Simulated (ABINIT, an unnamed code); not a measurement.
# A GW chain in ABINIT: MgTe (Fm-3m), part 2 of 2

How does a plane-wave GW calculation on MgTe (Fm-3m) run from the first input to the gap?

ABINIT 10.8.3; LDA and many-body steps on it, plane waves. Known limits of the many-body steps: not at the basis limit; exchange with frozen shells missing; no spin-orbit coupling; coarse k mesh.

So far. Step 2 (Ground state): The gap is indirect, with the least direct gap 1.64 eV higher. Step 3 (Bands along the symmetry lines): The gap is 0.348 eV, −0.005 eV from the run before at this level.

**4. Empty states on the mesh, 4×4×4 mesh, 185 bands**

Level of this step: DFT, LDA, plane waves, norm-conserving pseudopotentials (ABINIT).

The sums over transitions need many empty states on a uniform mesh; this step solves for them.

Contents of run.abi:

```
acell 3*1.0 Angstrom
rprim 
  -0.000000000000 2.972395220000 2.972395220000
  2.972395220000 -0.000000000000 2.972395220000
  2.972395220000 2.972395220000 -0.000000000000
ntypat 2
znucl 12 52
natom 2
typat 1 2
xred 
  0.000000000000 0.000000000000 0.000000000000
  0.500000000000 0.500000000000 0.500000000000
pp_dirpath "pseudos"
pseudos "Mg.upf, Te.upf"
ecut 38
ngkpt 4 4 4
nshiftk 1
shiftk 0 0 0
kptopt 1
chksymbreak 0
iscf -2
irdden 1
istwfk *1
nband 185
nbdbuf 16
tolwfr 1e-09
nstep 60
prtvol 0
indata_prefix "in"
outdata_prefix "out"
tmpdata_prefix "tmp"
```

Started as:

```bash
$ OMP_NUM_THREADS=1 mpirun -n 4 abinit run.abi > log
```

Numbers of over 12 decimals in the logs are rounded to 6 here.

Output:

```text
.Version 10.8.3 of ABINIT. v10.8.2 released Aug 2026.

 Symmetries : space group Fm -3 m (#225); Bravais cF (face-center cubic)
[... echo of the input left out ...]
== DATASET  1 ==================================================================
-   mpi_nproc: 4, omp_nthreads: 1 (-1 if OMP is not activated)

--- !DatasetInfo
iteration_state: {dtset: 1, }
dimensions: {natom: 2, nkpt: 8, mband: 185, nsppol: 1, nspinor: 1, nspden: 1, mpw: 3996, }
cutoff_energies: {ecut:  38.0, pawecutdg:  -1.0, }
electrons: {nelect:   2.60000000E+01, charge:   0.00000000E+00, occopt:   1.00000000E+00, tsmear:   1.00000000E-02, }

 Real(R)+Recip(G) space primitive vectors, cartesian coordinates (Bohr,Bohr^-1):
 R(1)=  0.0000000  5.6170129  5.6170129  G(1)= -0.0890153  0.0890153  0.0890153
 R(2)=  5.6170129  0.0000000  5.6170129  G(2)=  0.0890153 -0.0890153  0.0890153
 R(3)=  5.6170129  5.6170129  0.0000000  G(3)=  0.0890153  0.0890153 -0.0890153
 Unit cell volume ucvol=  3.5444288E+02 bohr^3
 Angles (23,13,12)=  6.00000000E+01  6.00000000E+01  6.00000000E+01 degrees

 getcut: wavevector=  0.0000  0.0000  0.0000  ngfft=  48  48  48
         ecut(hartree)=     38.000   => boxcut(ratio)=   2.17753

--- Pseudopotential description ------------------------------------------------
- Mg Generated using ONCVPSP code by D. R. Hamann
- 12.00000  10.00000  180309                  znucl, zion, pspdat
12 -1012 1 -1 1510                            pspcod,pspxc,lmax,lloc,mmax
     nproj     2     2     0
  pspatm : epsatm=    9.23542517
         --- l  ekb(1:nproj) -->
             0    2.239033   -0.828749
             1   -6.545315   -2.523783
 pspatm: atomic psp has been read  and splines computed

- Te Generated using ONCVPSP code by D. R. Hamann
- 52.00000  16.00000  180309                  znucl, zion, pspdat
12 -1012 2 -1 1278                            pspcod,pspxc,lmax,lloc,mmax
     nproj     2     2     2
  pspatm : epsatm=   36.15519577
         --- l  ekb(1:nproj) -->
             0    6.378114    0.800275
[...]
pspatm: atomic psp has been read  and splines computed

--------------------------------------------------------------------------------

================================================================================
 prteigrs : about to open file out_EIG
 Non-SCF case, kpt    1 (  0.00000  0.00000  0.00000), residuals and eigenvalues=
  4.47E-11  1.08E-10  1.53E-10  2.31E-10  1.02E-10  5.93E-11  3.01E-10  1.31E-10
  4.63E-10  9.50E-10  4.62E-11  4.34E-10  9.53E-10  2.74E-11  6.68E-11  3.64E-10
  8.39E-10  3.93E-11  6.93E-11  9.11E-10  5.52E-11  5.11E-10  8.06E-10  4.21E-11
[...]
1.19E-03
 -2.6212E+00 -1.4232E+00 -1.4232E+00 -1.4232E+00 -1.1597E+00 -1.1597E+00
 -1.1593E+00 -1.1593E+00 -1.1593E+00 -2.7130E-01  1.5092E-01  1.5092E-01
  1.5092E-01  2.2424E-01  3.7401E-01  3.7401E-01  3.7401E-01  4.5703E-01
[...]
4.1699E+00  4.1699E+00  4.1721E+00  4.1721E+00  4.1721E+00  4.1765E+00
  4.2365E+00  4.2365E+00  4.2365E+00  4.4058E+00  4.4347E+00  4.4347E+00
  4.4347E+00  4.6323E+00  4.6365E+00  4.6967E+00  4.7131E+00
 prteigrs : prtvol=0 or 1, do not print more k-points.

--- !ResultsGS
iteration_state: {dtset: 1, }
comment   : Summary of ground state results
lattice_vectors:
- [ -0.0000000,   5.6170129,   5.6170129, ]
- [  5.6170129,  -0.0000000,   5.6170129, ]
- [  5.6170129,   5.6170129,  -0.0000000, ]
lattice_lengths: [   7.94366,    7.94366,    7.94366, ]
lattice_angles: [ 60.000,  60.000,  60.000, ] # degrees, (23, 13, 12)
lattice_volume:   3.5444288E+02
convergence: {deltae:  0.000E+00, res2:  0.000E+00, residm:  9.989E-10, diffor:  0.000E+00, }
etotal    :  -1.63972834E+02
entropy   :   0.00000000E+00
fermie    :   1.50921774E-01
cartesian_stress_tensor: null
pressure_GPa: null
xred      :
- [  0.0000E+00,   0.0000E+00,   0.0000E+00, Mg]
- [  5.0000E-01,   5.0000E-01,   5.0000E-01, Te]
cartesian_forces: null
force_length_stats: {min: null, max: null, mean: null, }

 Integrated electronic density in atomic spheres:
 ------------------------------------------------
 Atom  Sphere_radius  Integrated_density
[...]
================================================================================

 ----iterations are completed or convergence reached----

 Mean square residual over all n,k,spin=   28.417E-11; max=  99.895E-11
 reduced coordinates (array xred) for    2 atoms
       0.000000000000      0.000000000000      0.000000000000
       0.500000000000      0.500000000000      0.500000000000

 cartesian coordinates (angstrom) at end:
    1      0.000000     0.000000     0.000000
    2      2.972395     2.972395     2.972395
 length scales=  1.889726125908  1.889726125908  1.889726125908 bohr
              =  1.000000000000  1.000000000000  1.000000000000 angstroms
 prteigrs : about to open file out_EIG
 Eigenvalues (hartree) for nkpt=   8  k points:
 kpt#   1, nband=185, wtk=  0.01563, kpt=  0.0000  0.0000  0.0000 (reduced coord)
[...]
4.16991    4.16991    4.17209    4.17209    4.17209    4.17649    4.23653    4.23653
   4.23653    4.40579    4.43473    4.43473    4.43473    4.63230    4.63650    4.69667
   4.71310
 prteigrs : prtvol=0 or 1, do not print more k-points.

== END DATASET(S) ==============================================================
================================================================================

 -outvars: echo values of variables after computation  --------
            nband         185
             nkpt           8
          spgroup         225
 [... the other variables as echoed above ...]

 Calculation completed.
```

Numbers from this step:

| Quantity | Value |
| --- | --- |
| gap | 0.3532 eV |
| k of the valence top | 0, 0, 0 |
| k of the conduction bottom | 0.5, 0.5, 0 |
| least direct gap | 1.995 eV |
| k points computed | 8 |
| lowest point of the top converged band, above the valence top | 108.7220 eV |

On this mesh the gap is 0.353 eV.

**5. Screening, 4×4×4 mesh, 169 bands, screening to 217.7 eV**

The RPA dielectric matrix is built and inverted for each q.

This step: RPA screening on LDA, plane waves, norm-conserving pseudopotentials.

run.abi: that of step 4 with these lines changed.

```diff
@@ -20,10 +20,11 @@
 chksymbreak 0
-iscf -2
-irdden 1
 istwfk *1
-nband 185
-nbdbuf 16
-tolwfr 1e-09
-nstep 60
-prtvol 0
+occopt 1
+irdwfk 1
+optdriver 3
+nband 169
+ecuteps 8
+inclvkb 2
+awtr 1
+symchi 1
 indata_prefix "in"
```

Output:

```text
.Version 10.8.3 of ABINIT. v10.8.2 released Aug 2026.

 Symmetries : space group Fm -3 m (#225); Bravais cF (face-center cubic)
[... echo of the input left out ...]
== DATASET  1 ==================================================================
-   mpi_nproc: 4, omp_nthreads: 1 (-1 if OMP is not activated)

--- !DatasetInfo
iteration_state: {dtset: 1, }
dimensions: {natom: 2, nkpt: 8, mband: 169, nsppol: 1, nspinor: 1, nspden: 1, mpw: 3996, }
cutoff_energies: {ecut:  38.0, pawecutdg:  -1.0, }
electrons: {nelect:   2.60000000E+01, charge:   0.00000000E+00, occopt:   1.00000000E+00, tsmear:   1.00000000E-02, }

 SCREENING: Calculation of the susceptibility and dielectric matrices

 Based on a program developped by R.W. Godby, V. Olevano, G. Onida, and L. Reining.
 Incorporated in ABINIT by V. Olevano, G.-M. Rignanese, and M. Torrent.
.Using double precision arithmetic ; gwpc =  8

[... cell and pseudopotentials left out ...]
--------------------------------------------------------------------------------

 ==== K-mesh for the wavefunctions ====
 Number of points in the irreducible wedge :     8
[... list of points left out ...]
 Together with 48 symmetry operations and time-reversal symmetry
 yields    64 points in the full Brillouin Zone.

 ==== Q-mesh for the screening function ====
 Number of points in the irreducible wedge :     8
[... list of points left out ...]
 Together with 48 symmetry operations and time-reversal symmetry
 yields    64 points in the full Brillouin Zone.

 setmesh: FFT mesh size selected  =    32x   32x   32
          total number of points  =        32768

 vcoul_init : cutoff-mode = AUXILIARY_FUNCTION
 q-points for optical limit:   1
     1)      0.000010    0.000020    0.000030

- screening: taking advantage of time-reversal symmetry
- Maximum band index for partially occupied states nbvw = 13
- Remaining bands to be divided among processors   nbcw = 156
- Number of bands treated by each node ~39

 Number of electrons calculated from density =   26.0000; Expected =   26.0000
 average of density, n =  0.073355
 r_s =    1.4819
 omega_plasma =   26.1258 [eV]

 calculating chi0 at frequencies [eV] :
  1    0.000000E+00    0.000000E+00
  2    0.000000E+00    2.612577E+01

--------------------------------------------------------------------------------
  q-point number  1        q = ( 0.000000, 0.000000, 0.000000) [r.l.u.]
--------------------------------------------------------------------------------
[... chi0 elements left out ...]
 For q-point:  0.000010 0.000020 0.000030
  dielectric constant =  13.8235
  dielectric constant without local fields =  15.7626

  Average fulfillment of the sum rule on Im[epsilon] for q-point    1 :     87.69  [%]
[... wings left out ...]
  q-point number  2        q = ( 0.250000, 0.000000, 0.000000) [r.l.u.]
--------------------------------------------------------------------------------
[... chi0 elements left out ...]
  Average fulfillment of the sum rule on Im[epsilon] for q-point    2 :    105.54  [%]

 [... 6 further q-points ...]
```

Numbers from this step:

```yaml
eps_infinity_with_local_fields_on_this_mesh_along_the_program_s_q_direction: 13.82
the_same_without_local_fields: 15.76
plasma_frequency: 26.13 eV
plane_waves_in_the_screening_matrix: 387
```

Local fields lower ε∞ by 12 %. On a Γ-centred mesh this coarse the value itself is usually too large, while a short band sum pulls it down.

**6. Self-energy, 4×4×4 mesh, 169 bands, screening to 217.7 eV**

The self-energy is evaluated for the states that the input lists, and the levels follow from it, in one-shot runs by the linearised quasiparticle equation.

This step: G0W0 on LDA, plane waves, norm-conserving pseudopotentials.

run.abi: that of step 5 with these lines changed.

```diff
@@ -23,8 +23,17 @@
 irdwfk 1
-optdriver 3
+optdriver 4
 nband 169
+gwcalctyp 0
+ecutsigx 38
+symsigma 1
+nkptgw 2
+kptgw 
+  0.0000000000 0.0000000000 0.0000000000
+  0.5000000000 0.5000000000 0.0000000000
+bdgw 
+  11 17
+  12 15
 ecuteps 8
-inclvkb 2
-awtr 1
-symchi 1
+irdscr 1
+ppmodel 1
 indata_prefix "in"
```

Output:

```text
.Version 10.8.3 of ABINIT. v10.8.2 released Aug 2026.

 Symmetries : space group Fm -3 m (#225); Bravais cF (face-center cubic)
[... echo of the input left out ...]
== DATASET  1 ==================================================================
-   mpi_nproc: 4, omp_nthreads: 1 (-1 if OMP is not activated)

--- !DatasetInfo
iteration_state: {dtset: 1, }
dimensions: {natom: 2, nkpt: 8, mband: 169, nsppol: 1, nspinor: 1, nspden: 1, mpw: 3996, }
cutoff_energies: {ecut:  38.0, pawecutdg:  -1.0, }
electrons: {nelect:   2.60000000E+01, charge:   0.00000000E+00, occopt:   1.00000000E+00, tsmear:   1.00000000E-02, }

 SIGMA: Calculation of the GW corrections

 Based on a program developped by R.W. Godby, V. Olevano, G. Onida, and L. Reining.
 Incorporated in ABINIT by V. Olevano, G.-M. Rignanese, and M. Torrent.
.Using double precision arithmetic ; gwpc =  8

[... cell and pseudopotentials left out ...]
--------------------------------------------------------------------------------

 ==== K-mesh for the wavefunctions ====
 Number of points in the irreducible wedge :     8
[... list of points left out ...]
 Together with 48 symmetry operations and time-reversal symmetry
 yields    64 points in the full Brillouin Zone.

 ==== Q-mesh for screening function ====
 Number of points in the irreducible wedge :     8
[... list of points left out ...]
 Together with 48 symmetry operations and time-reversal symmetry
 yields    64 points in the full Brillouin Zone.

 vcoul_init : cutoff-mode = AUXILIARY_FUNCTION
 q-points for optical limit:   1
     1)      0.000010    0.000020    0.000030
 setmesh: FFT mesh size selected  =    45x   45x   45
          total number of points  =        91125

 Number of electrons calculated from density =   26.0000; Expected =   26.0000
 average of density, n =  0.073355
 r_s =    1.4819
 omega_plasma =   26.1258 [eV]

 === KS Band Gaps ===
  >>>> For spin  1
   Minimum direct gap =   1.9950 [eV], located at k-point      :   0.0000  0.0000  0.0000
   Fundamental gap    =   0.3532 [eV], Top of valence bands at :   0.0000  0.0000  0.0000
                                       Bottom of conduction at :   0.5000  0.5000  0.0000
 SIGMA fundamental parameters:
 PLASMON POLE MODEL  1
 number of plane-waves for SigmaX                 3839
 number of plane-waves for SigmaC and W            387
 number of plane-waves for wavefunctions          3839
 number of bands                                   169
 number of independent spin polarizations            1
 number of spinorial components                      1
 number of k-points in IBZ                           8
 number of q-points in IBZ                           8
 number of symmetry operations                      48
 number of k-points in BZ                           64
 number of q-points in BZ                           64
 number of frequencies for dSigma/dE                 9
 frequency step for dSigma/dE [eV]                0.25
 number of omega for Sigma on real axis              0
 max omega for Sigma on real axis  [eV]           0.00
 zcut for avoiding poles [eV]                     0.10

 EPSILON^-1 parameters (SCR file):
 dimension of the eps^-1 matrix on file            387
 dimension of the eps^-1 matrix used               387
 number of plane-waves for wavefunctions          3839
 number of bands                                   169
 number of q-points in IBZ                           8
 number of frequencies                               2
 number of real frequencies                          1
 number of imag frequencies                          1

 matrix elements of self-energy operator (all in [eV])

 Perturbative Calculation

--- !SelfEnergy_ee
iteration_state: {dtset: 1, }
kpoint     : [   0.000,    0.000,    0.000, ]
spin       : 1
KS_gap     :    1.995
QP_gap     :    3.374
Delta_QP_KS:    1.379
data: !SigmaeeData |
     Band     E0 <VxcDFT>   SigX SigC(E0)      Z dSigC/dE  Sig(E)    E-E0       E
       11   4.107 -12.396 -15.095   1.379   0.790  -0.266 -13.439  -1.042   3.065
       12   4.107 -12.396 -15.095   1.379   0.790  -0.266 -13.439  -1.042   3.065
       13   4.107 -12.396 -15.095   1.379   0.790  -0.266 -13.439  -1.042   3.065
       14   6.102 -11.658  -7.337  -3.902   0.802  -0.247 -11.322   0.336   6.438
       15  10.177  -8.840  -3.933  -4.402   0.799  -0.251  -8.436   0.404  10.581
       16  10.177  -8.840  -3.933  -4.402   0.799  -0.251  -8.436   0.404  10.581
       17  10.177  -8.840  -3.933  -4.402   0.799  -0.251  -8.436   0.404  10.581

--- !SelfEnergy_ee
iteration_state: {dtset: 1, }
kpoint     : [   0.500,    0.500,    0.000, ]
spin       : 1
KS_gap     :    2.160
QP_gap     :    3.536
Delta_QP_KS:    1.376
data: !SigmaeeData |
     Band     E0 <VxcDFT>   SigX SigC(E0)      Z dSigC/dE  Sig(E)    E-E0       E
       12   2.300 -11.354 -14.423   1.772   0.780  -0.281 -12.366  -1.012   1.288
       13   2.300 -11.354 -14.423   1.772   0.780  -0.281 -12.366  -1.012   1.288
       14   4.460 -10.109  -6.236  -3.419   0.801  -0.249  -9.745   0.364   4.824
       15   7.221  -8.214  -3.962  -3.908   0.808  -0.238  -7.936   0.278   7.500

== END DATASET(S) ==============================================================
================================================================================

 -outvars: echo values of variables after computation  --------
           etotal      0.0000000000E+00
            nband         169
             nkpt           8
          spgroup         225
 [... the other variables as echoed above ...]

 Calculation completed.
```

Numbers from this step:

```yaml
g0w0_gap_on_the_points_computed: 1.759 eV
starting_gap_on_the_mesh: 0.3532 eV
k_of_the_valence_top: 0, 0, 0
k_of_the_conduction_bottom: 0.5, 0.5, 0
z_at_the_valence_top: 0.79
z_at_the_conduction_bottom: 0.801
least_direct_g0w0_gap_on_the_computed_points: 3.373 eV
```

The gap on the mesh goes from 0.35 eV to 1.76 eV, a correction of +1.41 eV.

Limits: finite bands, cutoff and mesh; exchange with frozen shells missing; no spin-orbit coupling; coarse k mesh. v1 is the top filled band, c1 the lowest empty one. The levels before and after the correction (eV, zero at the valence-band top of each column):

|  | conduction bottom | valence top |
| --- | --- | --- |
| Kohn-Sham | 0.35 | 0.00 |
| G0W0 | 1.76 | 0.00 |

|  | level | energy (eV) |
| --- | --- | --- |
| Kohn-Sham | Γ v3-v1 | 0.000 |
| Kohn-Sham | Γ c1 | 1.995 |
| Kohn-Sham | Γ c2-c4 | 6.071 |
| Kohn-Sham | (0.5 0.5 0) v2-v1 | -1.807 |
| Kohn-Sham | (0.5 0.5 0) c1 | 0.353 |
| Kohn-Sham | (0.5 0.5 0) c2 | 3.115 |
| G0W0 | Γ v3-v1 | 0.000 |
| G0W0 | Γ c1 | 3.373 |
| G0W0 | Γ c2-c4 | 7.516 |
| G0W0 | (0.5 0.5 0) v2-v1 | -1.777 |
| G0W0 | (0.5 0.5 0) c1 | 1.759 |
| G0W0 | (0.5 0.5 0) c2 | 4.435 |

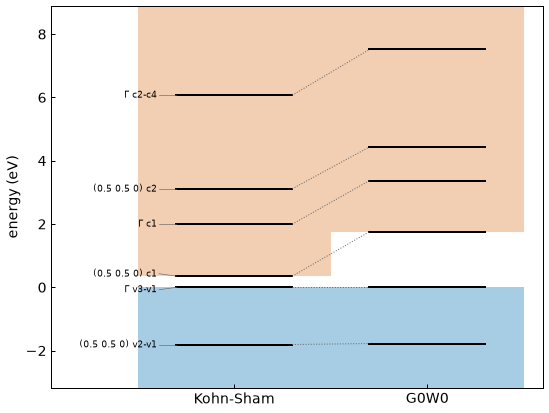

Levels before and after the correction. Shaded: valence and conduction bands.

**8. Outcome**

| Item | Value |
| --- | --- |
| LDA gap | 0.35 eV, indirect |
| G0W0 gap on the mesh | 1.76 eV |
| GW settings | 4×4×4 mesh, 169 bands, screening to 217.7 eV, Godby-Needs plasmon pole |
| known limits | not at the basis limit; exchange with frozen shells missing; no spin-orbit coupling; coarse k mesh |

What this shows: G0W0 moves the gap on the mesh from 0.35 eV to 1.76 eV (+1.41 eV), with Z of 0.79 and 0.80 at the edges. Local fields lower the RPA ε∞ on this mesh from 15.76 to 13.82; a Γ-centred mesh this coarse tends to raise both, most where the direct gap is narrow, while a short band sum lowers them. Only 2 of the mesh's irreducible points were corrected, so a valley elsewhere could overtake. Bands and cutoff are finite, so the gap is not at the basis limit. The miss can reach some tenths of an eV and take either sign; the mesh is an error of its own. In the G0W0 run levels were corrected at 2 k points alone, so a gap called «on the mesh» is the least over those, and an edge elsewhere would be missed. The 4×4×4 mesh is coarse for this cell, which bears on the long-range parts of exchange and screening. The norm-conserving file of at least one element keeps a d shell over frozen s and p shells of the same row. Exchange with those shells is missing from the self-energy, an error of 0.3 to 0.9 eV in cases checked, whose sign depends on which edge lies on those atoms. The many-body steps are scalar-relativistic: spin-orbit coupling is not in them.

[Paths, hosts, dates, memory and timing lines, banners, echoed tables and standing remarks are left out of the program output.]

[Logs are printed without paths, hosts, clocks, repeated set-up lines and the standing remarks that a program may print on its own settings, such as how far it seeks lower states.]

[Runs of the session that timed out or met a known fault of the program may be left out.]

[Hosts, paths, dates, database ids (printed as entryN), source tags and the programs' standing remarks are cut or masked in the printed files.]

[G0W0 gaps are taken among the corrected bands and points alone; a level outside them can change the order at an edge.]

[Where the unnamed code stands beside ABINIT at settings called matched, ABINIT's density can come from a denser mesh and the files from another edition; pairs whose starting gaps differed by over 0.03 eV were left out, so agreement reads better than it is.]
